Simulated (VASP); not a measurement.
# CSO: band edges, masses and strain, part 11 of 11

Wanted: where the band edges of CSO lie, how heavy the carriers are and how strain moves the gap. The start is a computed cell from the Materials Project.

VASP 6.6.1, plane waves and PAW; the level of theory is named at each step.

So far. Step 22 (Bands of the strained cell): On this path the gap is indirect, 4.90 eV, with the valence top at M and the conduction bottom between Γ and Y. The least direct gap is 4.98 eV. Step 24 (Bands of the strained cell): The path shows an indirect gap of 4.91 eV (valence top at Z, conduction bottom between Γ and Y). The least direct gap is 4.98 eV.

## Step 27: Bands with HSE06 (continued)

Level of this step: HSE06; plane waves and PAW (C, S, O) (VASP).

From OUTCAR (step 27):

```text
   k-points           NKPTS =     24   k-points in BZ     NKDIM =     64   number of bands    NBANDS=     14

   NELECT =      16.0000    total number of electrons

  exchange ACFDT corr.  =         0.00000000  see jH, gK, PRB 81, 115126

 E-fermi :  -3.4725

 k-point     1 :       0.0000    0.0000    0.0000
  band No.  band energies     occupation
    ...
      4      -8.3597      2.00000
      5      -8.2838      2.00000
      6      -8.0773      2.00000
      7      -3.7891      2.00000
      8      -3.6707      2.00000
      9       2.6920      0.00000
     10       2.7489      0.00000
     11       3.2381      0.00000
     12       6.4480      0.00000
     13       9.0597      0.00000
    ...

  Total       -1.1224655     -0.0282207     -0.9764697      0.0000000      0.0000000     -1.1992167
  in kB      -23.0112098     -0.5785404    -20.0182098      0.0000000      0.0000000    -24.5846549
  external PRESSURE =     -14.5359866 kB  Pullay stress =       0.0000000 kB

 POSITION                                       TOTAL-FORCE (eV/Angst)
 -----------------------------------------------------------------------------------
      2.78733      0.00000      1.02882         0.628440      0.000000      0.562703
      0.70357      0.00000      4.12591         0.372284      0.000000      0.338856
      3.65860      0.00000      1.81678        -1.000724      0.000000     -0.901559
 -----------------------------------------------------------------------------------
    total drift:                               -0.000762      0.000000     -0.000026

  FREE ENERGIE OF THE ION-ELECTRON SYSTEM (eV)
  ---------------------------------------------------
  free  energy   TOTEN  =       -24.3255643823 eV

  energy  without entropy=      -24.3255643823  energy(sigma->0) =      -24.32556438

[... 7 parts as in an earlier step ...]

[... 9 further parts left out ...]
```

The k-mesh is coarse for exact exchange; levels may shift by about 0.1 eV on a finer one.

This step gave:

| Quantity | Value |
| --- | --- |
| SCF cycles | 9 |
| free energy (TOTEN) | -24.33 eV |
| Fermi energy | -3.473 eV |
| pressure | -1.454 GPa |
| least gap on mesh and path | 6.243 eV |
| least direct gap on mesh and path | 6.320 eV |
| conduction bottom at k | 0.1081, 0.1081, -0.1560 |
| least direct gap at k | 0.05407, 0.05407, -0.07800 |

The electronic bands at the labelled points (eV, zero at the valence-band top; v1 is the highest filled band, c1 the lowest empty one):

| point | v4 | v3 | v2 | v1 | c1 | c2 | c3 | c4 |
| --- | --- | --- | --- | --- | --- | --- | --- | --- |
| Γ | -4.67 | -4.46 | -0.18 | -0.06 | 6.30 | 6.36 | 6.85 | 10.06 |
| Y | -4.97 | -4.70 | -0.35 | -0.31 | 6.73 | 6.91 | 8.90 | 10.42 |
| F | -4.98 | -4.88 | -0.48 | -0.47 | 7.01 | 7.18 | 9.30 | 10.40 |
| H | -4.95 | -4.57 | -0.21 | -0.14 | 6.50 | 6.65 | 8.66 | 10.47 |
| Z | -4.76 | -4.73 | -0.51 | -0.01 | 6.62 | 7.10 | 9.33 | 10.03 |
| I | -4.99 | -4.88 | -0.54 | -0.49 | 7.07 | 7.25 | 9.37 | 10.35 |
| F1 | -4.98 | -4.88 | -0.48 | -0.47 | 7.01 | 7.18 | 9.30 | 10.40 |
| jump to H1 | -4.95 | -4.57 | -0.21 | -0.14 | 6.50 | 6.65 | 8.66 | 10.47 |
| Y1 | -4.97 | -4.70 | -0.35 | -0.31 | 6.73 | 6.91 | 8.90 | 10.42 |
| X | -4.71 | -4.50 | -0.23 | -0.19 | 6.28 | 6.63 | 8.56 | 10.51 |
| Γ | -4.67 | -4.46 | -0.18 | -0.06 | 6.30 | 6.36 | 6.85 | 10.06 |
| N | -4.83 | -4.58 | -0.18 | -0.06 | 6.37 | 6.70 | 8.62 | 9.90 |
| jump to M | -4.83 | -4.70 | -0.42 | 0.00 | 6.52 | 6.90 | 9.28 | 10.24 |
| Γ | -4.67 | -4.46 | -0.18 | -0.06 | 6.30 | 6.36 | 6.85 | 10.06 |

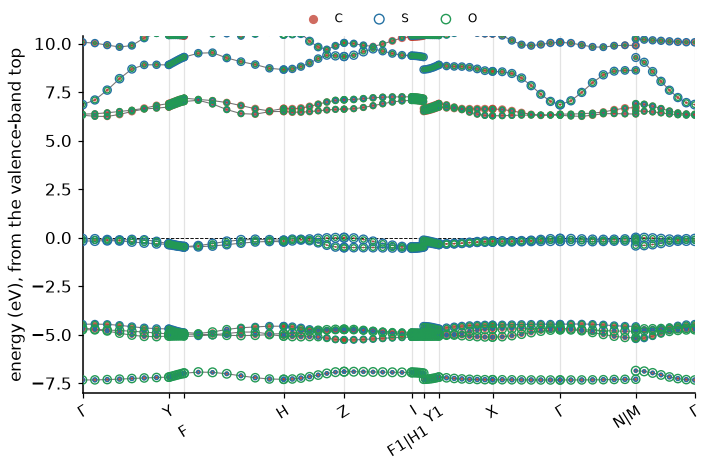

Electronic bands along the path; dots are coloured as in the legend, and their area grows with the weight.

Force by atom:

| atom | x (eV/Å) | y (eV/Å) | z (eV/Å) | size |
| --- | --- | --- | --- | --- |
| C1 | 0.63 | 0.00 | 0.56 | 0.84 |
| S2 | 0.37 | 0.00 | 0.34 | 0.50 |
| O3 | -1.00 | 0.00 | -0.90 | 1.35 |

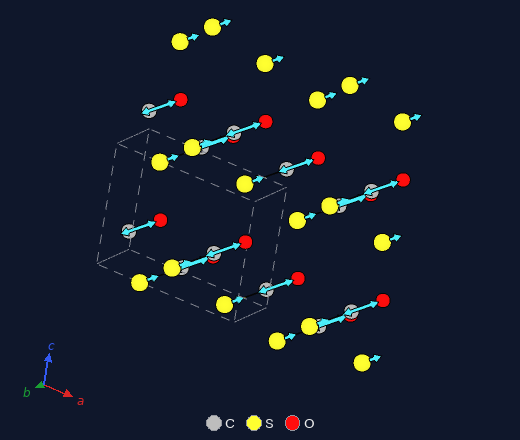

Force as arrows, the longest 1.35 eV/Å. Bonds to atoms that aren't drawn are left out. 2×1×2 conventional cells are drawn. Some periodic images of atoms are drawn too.

## Step 28: Results

* gap, PBEsol: 4.90 eV
* gap with spin-orbit coupling: 4.91 eV
* gap, HSE06 without spin-orbit coupling: 6.24 eV
* electron masses, over edge bands and x, y, z, with spin-orbit coupling: 1.1 to 17 electron masses
* hole masses, over edge bands and x, y, z, with spin-orbit coupling: 3.4 to 42 electron masses
* mean electronic dielectric constant: 2.16

What this shows: In this Cm structure, which need not be the stable phase, the PBEsol gap is 4.90 eV and indirect; the smallest direct gap is 4.98 eV. Spin-orbit coupling changes the gap by +0.00 eV. HSE06, on a coarser mesh, gives 6.24 eV, 1.34 eV more. The two step lengths give masses within 708 % of each other, so some bands are far from parabolic or cross near the edge, and a single mass describes them poorly. An edge lies off the Cartesian axes of reciprocal space, where x, y and z need not be principal axes, so masses along them can mix longitudinal and transverse values. Stretching all axes by 0.5 % moves the gap by +20 meV. Where a small direct gap sets a mass, a semilocal functional that makes the gap too small makes the mass too light; phonons, excitons and temperature are left out.

Measured cost of this study's runs, whether or not they are used above (VASP, CSO, 3 atoms, cutoff 520 eV), all on 4 MPI ranks of Intel Xeon 6975P-C (Granite Rapids), shared host:

| run | level | k-mesh | runs | wall time |
| --- | --- | --- | --- | --- |
| relaxation of atoms | PBEsol | 8×8×8 | 9 | 24 s to 2.3 min each |
| SCF and bands | PBEsol | 10×10×10 | 1 | 50 s |
| SCF and bands | PBEsol | 8×8×8 | 8 | 16 to 41 s each |
| SCF and bands | PBEsol, spin-orbit | 8×8×8 | 2 | 3 min each |
| DFPT phonons and dielectric response | PBEsol | 10×10×10 | 1 | 13 min |
| SCF | PBE | 4×4×4 | 1 | 4.2 s |
| SCF and bands | HSE06 | 4×4×4 | 1 | 3.2 min |

[Lines on the potential files, build, host, timing and source positions are cut from VASP's logs without a mark.]

[Logs are printed without paths, hosts, clocks, repeated set-up lines and the standing remarks that a program may print on its own settings, such as how far it seeks lower states.]

[Hosts, paths, dates, database ids (printed as entryN), source tags and the programs' standing remarks are cut or masked in the printed files.]

[In band tables of VASP the shares of atoms and orbitals are scaled to a sum of 1 inside the atoms' spheres.]
